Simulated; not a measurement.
# CH5ClNNbO: one molecule under many settings

How do the results and run time of CH5ClNNbO respond when the settings are drawn wide?

Method: the settings change from run to run; program: unnamed code, Gaussian basis.

**1. The geometry**

The geometry comes from an earlier relaxation with PBE0-D4 in a triple-zeta def2 set; it is a stationary point, not always the lowest conformer. Nb takes a core potential in def2 sets; no spin-orbit term is included.

SMILES `[CH3][Nb]([NH2])(=[O])[Cl]`, 10 atoms, charge 0, spin multiplicity 1.

Atoms are counted from 1 here; the program's logs count them from 0.

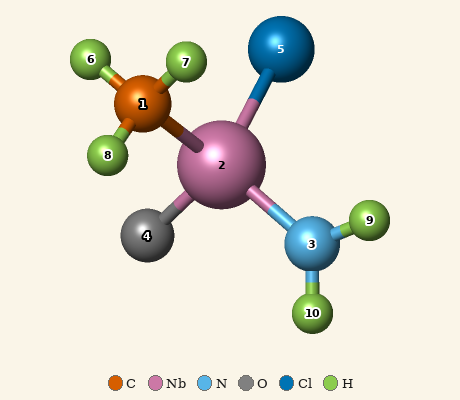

The geometry (colours as in the key); atoms are numbered from 1 in the order of the file.

**2. rPW86-PBE/x2c-TZVPPall**

Options: multiplicity 3.

Contents of in.yaml:

```yaml
crystal:
  periodic: [false, false, false]
  atoms:
    - {symbol: C, position_ang: [-1.511920, -0.376582, 0.163067]}
    - {symbol: Nb, position_ang: [0.300726, 0.634587, -0.397795]}
    - {symbol: N, position_ang: [1.767590, -0.483411, 0.239964]}
    - {symbol: O, position_ang: [0.342699, 0.551279, -2.082391]}
    - {symbol: Cl, position_ang: [0.255772, 2.789344, 0.450409]}
    - {symbol: H, position_ang: [-2.357046, 0.224324, -0.193447]}
    - {symbol: H, position_ang: [-1.586659, -0.475318, 1.250617]}
    - {symbol: H, position_ang: [-1.585093, -1.367860, -0.290215]}
    - {symbol: H, position_ang: [2.055201, -0.540173, 1.208464]}
    - {symbol: H, position_ang: [2.401929, -1.007291, -0.345771]}
basis:
  gaussian: {orbitals: x2c-TZVPPall}
magnetization: {spin_polarized: true, initial_magnetization: 2}
hamiltonian: {xc: {name: rPW86-PBE}}
```

On the command line:

```
$ dft run in.yaml --threads 4 --pin off --events-out ev --progress --plain --max-ram 10444MiB
```

The program printed:

```text
Functional definition: rPW86-PBE
  name "rPW86-PBE"
  cite "Murray, Lee & Langreth, J. Chem. Theory Comput. 5, 2754 (2009) doi:10.1021/ct900365q"
  cite "Perdew, Burke & Ernzerhof, Phys. Rev. Lett. 77, 3865 (1996) doi:10.1103/PhysRevLett.77.3865"
  parent pbe
  exchange = rpw86_x
  correlation = pbe_c
1610 factors; their error is unknown
mean field evaluation 1: about -121173.8785 eV, gradient 9.2e1 eV
mean field evaluation 2: about -120780.6692 eV, gradient 2.6e2 eV
mean field evaluation 4: about -121130.5433 eV, gradient 1.4e2 eV
mean field evaluation 8: about -121209.0162 eV, gradient 1.3e1 eV
mean field evaluation 16: about -121210.0351 eV, gradient 1.8e-1 eV
mean field evaluation 32: about -121210.0137 eV, gradient 3.3e-5 eV
mean field evaluation 64: about -121205.4307 eV, gradient 1.7e1 eV
mean field evaluation 96: about -121207.7235 eV, gradient 3.4e0 eV
mean field evaluation 128: about -121209.8359 eV, gradient 6.3e-1 eV
mean field -121210.01371765 eV, -4454.3858450256 hartree, gradient 7.3e-6 eV, S^2 2.004754; 10 other end points of the search recorded, 0 dependent functions left out
reference -121210.01388505 eV, -4454.3858511772 hartree; 43, 41 occupied and 241, 243 virtual orbitals, 1610 factors
Total energy: -121210.01388505 eV, -4454.3858511772 hartree
Relativity: scalar
```

Run time: 25 s. Hardware: 4 threads of Intel Xeon 6975P-C, shared host; peak memory 0.98 GiB.

⟨S²⟩ 2.005.

**3. wB97X-V/STO-3G**

Options: charge -1, multiplicity 2.

Changes to in.yaml since step 2:

```diff
@@ -14,4 +14,6 @@
 basis:
-  gaussian: {orbitals: x2c-TZVPPall}
-magnetization: {spin_polarized: true, initial_magnetization: 2}
-hamiltonian: {xc: {name: rPW86-PBE}}
+  gaussian: {orbitals: STO-3G}
+total_charge: -1
+magnetization: {spin_polarized: true, initial_magnetization: 1}
+hamiltonian: {xc: {name: wB97X-V}}
+output: {forces: true}
```

The command is unchanged.

The program printed (excerpt; [...] marks lines left out):

```text
Functional definition: wB97X-V
  name "wB97X-V"
  cite "Mardirossian & Head-Gordon, Phys. Chem. Chem. Phys. 16, 9904 (2014) doi:10.1039/C3CP54374A"
  cite "Becke, J. Chem. Phys. 107, 8554 (1997) doi:10.1063/1.475007"
  cite "Vydrov & Van Voorhis, J. Chem. Phys. 133, 244103 (2010) doi:10.1063/1.3521275"
[...]
      + integral(e_c_pw_opposite_spin*poly(b97_u_opposite, cos0, cos1)) + vv10(b, c)
713 factors; integrals over basis functions are off by at most 2.0e-4 eV
193 factors; integrals over basis functions are off by at most 1.4e-6 eV
[...]
mean field -118140.41543330 eV, -4341.5801887241 hartree, gradient 3.4e-5 eV, S^2 0.752341; 2 other end points of the search recorded, 0 dependent functions left out
[...]
reference -118140.41543208 eV, -4341.5801886794 hartree; 43, 42 occupied and 13, 14 virtual orbitals, 713 factors
Total energy: -118140.41543208 eV, -4341.5801886794 hartree
Atom 0 at    -1.511920    -0.376582     0.163067 Å, force    -0.583473     0.437869    -0.050761 eV/Å
Atom 1 at     0.300726     0.634587    -0.397795 Å, force     1.357182    -1.505575    -2.026354 eV/Å
Atom 2 at     1.767590    -0.483411     0.239964 Å, force    -1.171833     1.231057     0.203444 eV/Å
Atom 3 at     0.342699     0.551279    -2.082391 Å, force    -0.613969     0.517258     0.070495 eV/Å
Atom 4 at     0.255772     2.789344     0.450409 Å, force    -0.118592     1.617467     0.590309 eV/Å
Atom 5 at    -2.357046     0.224324    -0.193447 Å, force    -0.426357    -0.299294     0.211165 eV/Å
Atom 6 at    -1.586659    -0.475318     1.250617 Å, force    -0.227998    -0.122033     0.110134 eV/Å
Atom 7 at    -1.585093    -1.367860    -0.290215 Å, force    -0.228919    -0.342204     0.062611 eV/Å
Atom 8 at     2.055201    -0.540173     1.208464 Å, force     0.788413    -0.680275     1.499240 eV/Å
Atom 9 at     2.401929    -1.007291    -0.345771 Å, force     1.225545    -0.854269    -0.670283 eV/Å
Dipole moment:     0.408173    -0.425859     0.049758 e Å
```

Wall time 4 s (4 threads of Intel Xeon 6975P-C, shared host); peak memory 0.42 GiB.

Largest force 2.866 eV/Å, ⟨S²⟩ 0.752.

**4. RPBE/def2-TZVPD**

Set apart from the defaults: D4 dispersion.

Changes to in.yaml since step 3:

```diff
@@ -14,6 +14,3 @@
 basis:
-  gaussian: {orbitals: STO-3G}
-total_charge: -1
-magnetization: {spin_polarized: true, initial_magnetization: 1}
-hamiltonian: {xc: {name: wB97X-V}}
-output: {forces: true}
+  gaussian: {orbitals: def2-TZVPD}
+hamiltonian: {xc: {name: RPBE}, dispersion: d4}
```

Same command.

The program printed:

```text
Functional definition: RPBE
  name "RPBE"
  cite "Hammer, Hansen & Nørskov, Phys. Rev. B 59, 7413 (1999) doi:10.1103/PhysRevB.59.7413"
  cite "Perdew, Burke & Ernzerhof, Phys. Rev. Lett. 77, 3865 (1996) doi:10.1103/PhysRevLett.77.3865"
  parameter kappa = 0.804
  parameter beta = 0.06672455060314922
  exchange = rpbe_x(kappa = kappa, mu = beta*pi^2/3)
  correlation = pbe_c(beta = beta)
1390 factors; their error is unknown
mean field evaluation 1: about -18710.7260 eV, gradient 1.2e2 eV
mean field evaluation 2: about -18445.3117 eV, gradient 3.3e2 eV
mean field evaluation 4: about -18728.8635 eV, gradient 6.6e1 eV
mean field evaluation 8: about -18736.6929 eV, gradient 3.7e0 eV
mean field evaluation 16: about -18736.6879 eV, gradient 2.7e-3 eV
mean field -18736.68791917 eV, -688.5605808461 hartree, gradient 7.0e-5 eV, S^2 0.000000; 0 other end points of the search recorded, 0 dependent functions left out
reference -18736.68799106 eV, -688.5605834880 hartree; 28, 28 occupied and 217, 217 virtual orbitals, 1390 factors
Total energy: -18737.42226838 eV, -688.5875676821 hartree
```

It took 1.4 s on 4 threads of Intel Xeon 6975P-C, shared host; peak memory 0.36 GiB.

**5. PBE/ANO-RCC-VTZP**

Set apart from the defaults: charge +1, multiplicity 2.

Changes to in.yaml since step 4:

```diff
@@ -14,3 +14,6 @@
 basis:
-  gaussian: {orbitals: def2-TZVPD}
-hamiltonian: {xc: {name: RPBE}, dispersion: d4}
+  gaussian: {orbitals: ANO-RCC-VTZP}
+total_charge: 1
+magnetization: {spin_polarized: true, initial_magnetization: 1}
+hamiltonian: {xc: {name: PBE}}
+output: {forces: true}
```

Launched as before.

The program printed (excerpt; [...] marks lines left out):

```text
Functional definition: PBE
  name "PBE"
  cite "Perdew, Burke & Ernzerhof, Phys. Rev. Lett. 77, 3865 (1996) doi:10.1103/PhysRevLett.77.3865"
  parent pbe
[...]
1866 factors; their error is unknown
[...]
mean field -121129.93380829 eV, -4451.4429626364 hartree, gradient 2.4e-6 eV, S^2 0.758069; 8 other end points of the search recorded, 0 dependent functions left out
[...]
reference -121129.93387777 eV, -4451.4429651898 hartree; 42, 41 occupied and 220, 221 virtual orbitals, 1866 factors
Total energy: -121129.93387777 eV, -4451.4429651898 hartree
Relativity: scalar
Atom 0 at    -1.511920    -0.376582     0.163067 Å, force    -2.059176    -0.540835     0.486461 eV/Å
Atom 1 at     0.300726     0.634587    -0.397795 Å, force    -0.514494     0.821608     0.127600 eV/Å
Atom 2 at     1.767590    -0.483411     0.239964 Å, force     0.440678     0.157823    -0.068984 eV/Å
Atom 3 at     0.342699     0.551279    -2.082391 Å, force     0.159166     0.101704    -0.107830 eV/Å
Atom 4 at     0.255772     2.789344     0.450409 Å, force     0.110377    -0.525929    -0.301809 eV/Å
Atom 5 at    -2.357046     0.224324    -0.193447 Å, force     0.072001     0.414560    -0.245089 eV/Å
Atom 6 at    -1.586659    -0.475318     1.250617 Å, force     0.528634     0.301670     0.370444 eV/Å
Atom 7 at    -1.585093    -1.367860    -0.290215 Å, force     0.603425    -0.234988    -0.517076 eV/Å
Atom 8 at     2.055201    -0.540173     1.208464 Å, force     0.220463    -0.113827     0.612250 eV/Å
Atom 9 at     2.401929    -1.007291    -0.345771 Å, force     0.438927    -0.381785    -0.355967 eV/Å
Dipole moment:     0.030994    -0.973674     0.647201 e Å
```

It took 24 s on 4 threads of Intel Xeon 6975P-C, shared host; peak memory 1.6 GiB.

Largest force 2.184 eV/Å, ⟨S²⟩ 0.758.

**6. RPA/def2-mTZVP**

Changes to in.yaml since step 5:

```diff
@@ -14,6 +14,4 @@
 basis:
-  gaussian: {orbitals: ANO-RCC-VTZP}
-total_charge: 1
-magnetization: {spin_polarized: true, initial_magnetization: 1}
-hamiltonian: {xc: {name: PBE}}
-output: {forces: true}
+  gaussian: {orbitals: def2-mTZVP}
+hamiltonian: {xc: {name: HF}}
+correlation: {method: rpa}
```

Launched as before.

The program printed:

```text
Functional definition: HF
  name "HF"
  cite "Fock, Z. Phys. 61, 126 (1930) doi:10.1007/BF01340294"
  parent pbe
  exchange = exact_x
  correlation = 0
1286 factors; integrals over basis functions are off by at most 1.1e-3 eV
mean field evaluation 1: about -18660.8340 eV, gradient 7.1e1 eV
mean field evaluation 2: about -18660.9467 eV, gradient 7.1e1 eV
mean field evaluation 4: about -18670.5413 eV, gradient 1.2e1 eV
mean field evaluation 8: about -18670.8963 eV, gradient 1.1e0 eV
mean field evaluation 16: about -18670.9019 eV, gradient 2.8e-6 eV
mean field -18670.90190288 eV, -686.1429893390 hartree, gradient 2.8e-6 eV, S^2 0.000000; 0 other end points of the search recorded, 0 dependent functions left out
8 core orbitals not correlated: weight in the atoms' cores, before any rotation towards them, 1.000 or more for the frozen orbitals, at most 0.000 for the correlated occupied ones
reference -18670.90190288 eV, -686.1429893390 hartree; 20, 20 occupied and 104, 104 virtual orbitals, 1286 factors
Total energy: -18699.43663536 eV, -687.1916214162 hartree
```

Wall time 1.1 s (4 threads of Intel Xeon 6975P-C, shared host); peak memory 0.32 GiB.

**7. BHLYP/def2-TZVP**

This run has a grid of angular degree 23.

Changes to in.yaml since step 6:

```diff
@@ -14,4 +14,4 @@
 basis:
-  gaussian: {orbitals: def2-mTZVP}
-hamiltonian: {xc: {name: HF}}
-correlation: {method: rpa}
+  gaussian: {orbitals: def2-TZVP, final_grid: {core_spheres: 8, valence_spheres: 7, degree: 23}}
+hamiltonian: {xc: {name: BHLYP}}
+output: {forces: true}
```

The command is unchanged.

The program printed (excerpt; [...] marks lines left out):

```text
Functional definition: BHLYP
  name "BHLYP"
  cite "Becke, J. Chem. Phys. 98, 1372 (1993) doi:10.1063/1.464304"
  cite "Becke, Phys. Rev. A 38, 3098 (1988) doi:10.1103/PhysRevA.38.3098"
  cite "Lee, Yang & Parr, Phys. Rev. B 37, 785 (1988) doi:10.1103/PhysRevB.37.785"
[...]
1516 factors; their error is unknown
[...]
mean field -18730.01410452 eV, -688.3153226817 hartree, gradient 3.4e-5 eV, S^2 0.000000; 0 other end points of the search recorded, 0 dependent functions left out
[...]
reference -18730.01431746 eV, -688.3153305068 hartree; 28, 28 occupied and 172, 172 virtual orbitals, 1516 factors
Total energy: -18730.01431746 eV, -688.3153305068 hartree
Atom 0 at    -1.511920    -0.376582     0.163067 Å, force    -0.310599    -0.125619     0.087386 eV/Å
Atom 1 at     0.300726     0.634587    -0.397795 Å, force     0.104914    -0.187059    -0.655316 eV/Å
Atom 2 at     1.767590    -0.483411     0.239964 Å, force     0.329046    -0.165506     0.173127 eV/Å
Atom 3 at     0.342699     0.551279    -2.082391 Å, force    -0.026047     0.042161     0.498480 eV/Å
Atom 4 at     0.255772     2.789344     0.450409 Å, force    -0.012273     0.141743     0.071155 eV/Å
Atom 5 at    -2.357046     0.224324    -0.193447 Å, force     0.202075    -0.159331     0.104318 eV/Å
Atom 6 at    -1.586659    -0.475318     1.250617 Å, force     0.001587     0.016070    -0.272234 eV/Å
Atom 7 at    -1.585093    -1.367860    -0.290215 Å, force     0.024668     0.259038     0.122817 eV/Å
Atom 8 at     2.055201    -0.540173     1.208464 Å, force    -0.087325    -0.004496    -0.340406 eV/Å
Atom 9 at     2.401929    -1.007291    -0.345771 Å, force    -0.226046     0.182998     0.210673 eV/Å
Dipole moment:     0.244499    -0.475100     0.519216 e Å
```

It took 1.7 s on 4 threads of Intel Xeon 6975P-C, shared host; peak memory 0.57 GiB.

Largest force 0.690 eV/Å, dipole 3.58 D.

**8. wB97X/cc-pVTZ-DK**

Set apart from the defaults: high accuracy.

Changes to in.yaml since step 7:

```diff
@@ -14,4 +14,4 @@
 basis:
-  gaussian: {orbitals: def2-TZVP, final_grid: {core_spheres: 8, valence_spheres: 7, degree: 23}}
-hamiltonian: {xc: {name: BHLYP}}
-output: {forces: true}
+  gaussian: {orbitals: cc-pVTZ-DK}
+hamiltonian: {xc: {name: wB97X}}
+accuracy: high
```

Launched as before.

The program printed (excerpt; [...] marks lines left out):

```text
Functional definition: wB97X
  name "wB97X"
  cite "Chai & Head-Gordon, J. Chem. Phys. 128, 084106 (2008) doi:10.1063/1.2834918"
  cite "Becke, J. Chem. Phys. 107, 8554 (1997) doi:10.1063/1.475007"
[...]
  # The coefficients of nought are those of the uniform gas.
[...]
      + exact_x_lr(omega)
[...]
      + integral(e_c_pw_opposite_spin*poly(b97_u_opposite, 1, cos1, cos2, cos3, cos4))
4753 factors; integrals over basis functions are off by at most 9.5e-9 eV
613 factors; integrals over basis functions are off by at most 1.9e-9 eV
[...]
mean field -121160.86498972 eV, -4452.5796625883 hartree, gradient 4.0e-8 eV, S^2 0.000000; 0 other end points of the search recorded, 0 dependent functions left out
reference -121160.86498340 eV, -4452.5796623561 hartree; 42, 42 occupied and 229, 229 virtual orbitals, 4753 factors
Total energy: -121160.86498340 eV, -4452.5796623561 hartree
Relativity: scalar
```

It took 32 s on 4 threads of Intel Xeon 6975P-C, shared host; peak memory 3.2 GiB.

**9. BLYP/def2-mTZVP**

This run has charge +1, multiplicity 2, atoms shaken by 0.15 Å, D3(BJ) dispersion.

Contents of in.yaml:

```yaml
crystal:
  periodic: [false, false, false]
  atoms:
    - {symbol: C, position_ang: [-1.643779, -0.360839, 0.326392]}
    - {symbol: Nb, position_ang: [0.180608, 0.607376, -0.468488]}
    - {symbol: N, position_ang: [1.764210, -0.353035, 0.076296]}
    - {symbol: O, position_ang: [0.233509, 0.812843, -1.979748]}
    - {symbol: Cl, position_ang: [0.300587, 2.921503, 0.176671]}
    - {symbol: H, position_ang: [-2.223414, 0.214069, -0.095190]}
    - {symbol: H, position_ang: [-1.378280, -0.447278, 1.008200]}
    - {symbol: H, position_ang: [-1.618776, -1.753980, -0.027483]}
    - {symbol: H, position_ang: [1.928362, -0.313629, 1.035622]}
    - {symbol: H, position_ang: [2.189790, -1.264145, -0.174129]}
basis:
  gaussian: {orbitals: def2-mTZVP}
total_charge: 1
magnetization: {spin_polarized: true, initial_magnetization: 1}
hamiltonian: {xc: {name: BLYP}, dispersion: d3bj}
output: {forces: true}
```

Same command.

The program printed (excerpt; [...] marks lines left out):

```text
Functional definition: BLYP
  name "BLYP"
  cite "Becke, Phys. Rev. A 38, 3098 (1988) doi:10.1103/PhysRevA.38.3098"
  cite "Lee, Yang & Parr, Phys. Rev. B 37, 785 (1988) doi:10.1103/PhysRevB.37.785"
[...]
1228 factors; their error is unknown
[...]
mean field -18715.72246990 eV, -687.7901147966 hartree, gradient 1.6e-5 eV, S^2 0.756934; 8 other end points of the search recorded, 0 dependent functions left out
[...]
reference -18715.72289082 eV, -687.7901302649 hartree; 28, 27 occupied and 104, 105 virtual orbitals, 1228 factors
Total energy: -18716.29497831 eV, -687.8111540926 hartree
Atom 0 at    -1.643779    -0.360839     0.326392 Å, force    -7.277320    -6.939603   -30.709298 eV/Å
Atom 1 at     0.180608     0.607376    -0.468488 Å, force    -0.317591     1.703974    13.242356 eV/Å
Atom 2 at     1.764210    -0.353035     0.076296 Å, force     0.723056    -2.311654    -1.442587 eV/Å
Atom 3 at     0.233509     0.812843    -1.979748 Å, force     0.278270     0.806727   -14.279473 eV/Å
Atom 4 at     0.300587     2.921503     0.176671 Å, force    -0.084120    -0.979200     0.116567 eV/Å
Atom 5 at    -2.223414     0.214069    -0.095190 Å, force    -6.488860     5.670299    -3.904591 eV/Å
Atom 6 at    -1.378280    -0.447278     1.008200 Å, force    12.621547    -2.951481    34.764195 eV/Å
Atom 7 at    -1.618776    -1.753980    -0.027483 Å, force    -0.287601     3.862669     0.200382 eV/Å
Atom 8 at     1.928362    -0.313629     1.035622 Å, force     0.548906     0.511016     2.842807 eV/Å
Atom 9 at     2.189790    -1.264145    -0.174129 Å, force     0.283712     0.627253    -0.830357 eV/Å
Dipole moment:    -0.233825    -1.263371     0.574358 e Å
```

It took 3.8 s on 4 threads of Intel Xeon 6975P-C, shared host; peak memory 0.3 GiB.

Largest force 37.102 eV/Å, ⟨S²⟩ 0.757.

**10. r2SCANh/def2-mTZVPP**

This run has D3(BJ) with three-body dispersion, high accuracy, the search for lower states set to full.

Contents of in.yaml:

```yaml
crystal:
  periodic: [false, false, false]
  atoms:
    - {symbol: C, position_ang: [-1.511920, -0.376582, 0.163067]}
    - {symbol: Nb, position_ang: [0.300726, 0.634587, -0.397795]}
    - {symbol: N, position_ang: [1.767590, -0.483411, 0.239964]}
    - {symbol: O, position_ang: [0.342699, 0.551279, -2.082391]}
    - {symbol: Cl, position_ang: [0.255772, 2.789344, 0.450409]}
    - {symbol: H, position_ang: [-2.357046, 0.224324, -0.193447]}
    - {symbol: H, position_ang: [-1.586659, -0.475318, 1.250617]}
    - {symbol: H, position_ang: [-1.585093, -1.367860, -0.290215]}
    - {symbol: H, position_ang: [2.055201, -0.540173, 1.208464]}
    - {symbol: H, position_ang: [2.401929, -1.007291, -0.345771]}
basis:
  gaussian: {orbitals: def2-mTZVPP}
hamiltonian: {xc: {name: r2SCANh}, dispersion: d3bjatm}
accuracy: high
scf: {lower_state_search: full}
output: {forces: true}
```

Launched as before.

The program printed (excerpt; [...] marks lines left out):

```text
Functional definition: r2SCANh
  name "r2SCANh"
  cite "Bursch, Neugebauer, Ehlert & Grimme, J. Chem. Phys. 156, 134105 (2022) doi:10.1063/5.0086040"
  cite "Furness, Kaplan, Ning, Perdew & Sun, J. Phys. Chem. Lett. 11, 8208 (2020) doi:10.1021/acs.jpclett.0c02405"
  cite "Furness, Kaplan, Ning, Perdew & Sun, J. Phys. Chem. Lett. 11, 9248 (2020) doi:10.1021/acs.jpclett.0c03077"
  parent r2scan
[...]
3115 factors; integrals over basis functions are off by at most 6.0e-9 eV
[...]
mean field -18732.17897329 eV, -688.3948801415 hartree, gradient 8.3e-8 eV, S^2 0.000000; 3 other end points of the search recorded, 0 dependent functions left out
[...]
reference -18732.17897546 eV, -688.3948802211 hartree; 28, 28 occupied and 124, 124 virtual orbitals, 3115 factors
Total energy: -18732.25533512 eV, -688.3976863871 hartree
Atom 0 at    -1.511920    -0.376582     0.163067 Å, force    -0.100505    -0.059465     0.007569 eV/Å
Atom 1 at     0.300726     0.634587    -0.397795 Å, force    -0.166378     0.084654     0.919560 eV/Å
Atom 2 at     1.767590    -0.483411     0.239964 Å, force     0.252166    -0.245897     0.062795 eV/Å
Atom 3 at     0.342699     0.551279    -2.082391 Å, force     0.028195    -0.094067    -1.112193 eV/Å
Atom 4 at     0.255772     2.789344     0.450409 Å, force    -0.013230     0.308995     0.115426 eV/Å
Atom 5 at    -2.357046     0.224324    -0.193447 Å, force     0.005423    -0.025516     0.007435 eV/Å
Atom 6 at    -1.586659    -0.475318     1.250617 Å, force    -0.000467    -0.002873    -0.023568 eV/Å
Atom 7 at    -1.585093    -1.367860    -0.290215 Å, force    -0.018306     0.017075     0.014289 eV/Å
Atom 8 at     2.055201    -0.540173     1.208464 Å, force     0.000224     0.011007    -0.007453 eV/Å
Atom 9 at     2.401929    -1.007291    -0.345771 Å, force     0.012879     0.006087     0.016139 eV/Å
Dipole moment:     0.259478    -0.498115     0.458392 e Å
```

Run time: 13 s. Hardware: 4 threads of Intel Xeon 6975P-C, shared host; peak memory 0.92 GiB.

Largest force 1.117 eV/Å, dipole 3.48 D.

**11. All runs side by side**

```
                 level  charge  multiplicity  geometry  functions  energy (eV)   time
rPW86-PBE/x2c-TZVPPall       0             3   relaxed        284  -121210.014   25 s
        wB97X-V/STO-3G      -1             2   relaxed         56  -118140.415    4 s
       RPBE/def2-TZVPD       0             1   relaxed        245   -18737.422  1.4 s
      PBE/ANO-RCC-VTZP       1             2   relaxed        262  -121129.934   24 s
        RPA/def2-mTZVP       0             1   relaxed        132   -18699.437  1.1 s
       BHLYP/def2-TZVP       0             1   relaxed        200   -18730.014  1.7 s
      wB97X/cc-pVTZ-DK       0             1   relaxed        271  -121160.865   32 s
       BLYP/def2-mTZVP       1             2    shaken        132   -18716.295  3.8 s
   r2SCANh/def2-mTZVPP       0             1   relaxed        152   -18732.255   13 s
```

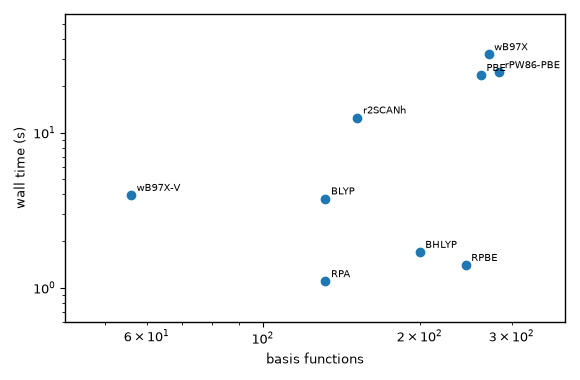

Wall time against the number of basis functions (shared host).

**12. Outcome**

```
                                         quantity                   value
                                             runs                       9
                                         quickest   RPA/def2-mTZVP, 1.1 s
                                          slowest  wB97X/cc-pVTZ-DK, 32 s
spread of total energies, same state and geometry             102461.4 eV
                  dipole, same state and geometry          3.48 to 3.58 D
```

**Reading.** Run time spans a factor of 29, from RPA/def2-mTZVP to wB97X/cc-pVTZ-DK. The jobs differ in tasks and options as well as level. Total energies at one charge and spin differ by 102461 eV between levels, so only differences within one level mean anything. Some of these runs are scalar-relativistic and others not, which shifts the totals of all-electron atoms past neon by several eV an atom and more; core potentials, where a basis has them, take the core out of the total altogether. At the PBE0-D4/def2-TZVP geometry and in the same state, the sound runs without point charges leave forces up to 1.12 eV/Å (r2SCANh/def2-mTZVPP).
